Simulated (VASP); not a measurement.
# Atomic motion in the optical modes of TiSe₂

TiSe₂ in the trigonal space group P3̄m1, a = 3.515 Å and c = 5.865 Å. Drawn is one of the zone-centre modes. The arrows give direction and relative size of each atom's displacement. Modes computed with LDA+U in VASP (12 × 12 × 6 k-points), at the computed lattice constants.

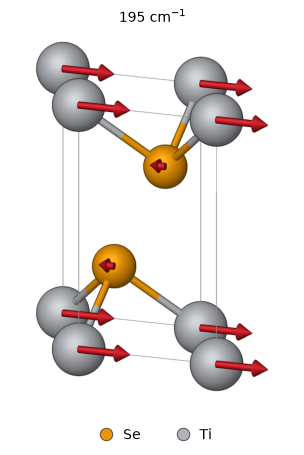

The mode at 195 cm⁻¹ is twofold, so the motion can also point elsewhere; in it Ti has 77 % of the kinetic energy.

Its layers are held together partly by dispersion forces, which LDA+U leaves out, so spacings and soft modes between them are uncertain. Below a transition temperature real TiSe₂ is distorted by a charge-density wave; this is the undistorted cell.

Measured cost: 3.1 min on 4 MPI ranks of Intel Xeon 6975P-C (Granite Rapids), shared host (VASP, finite displacements, LDA+U, spin-polarised, TiSe2, 3 atoms, k-mesh 12×12×6, cutoff 450 eV).
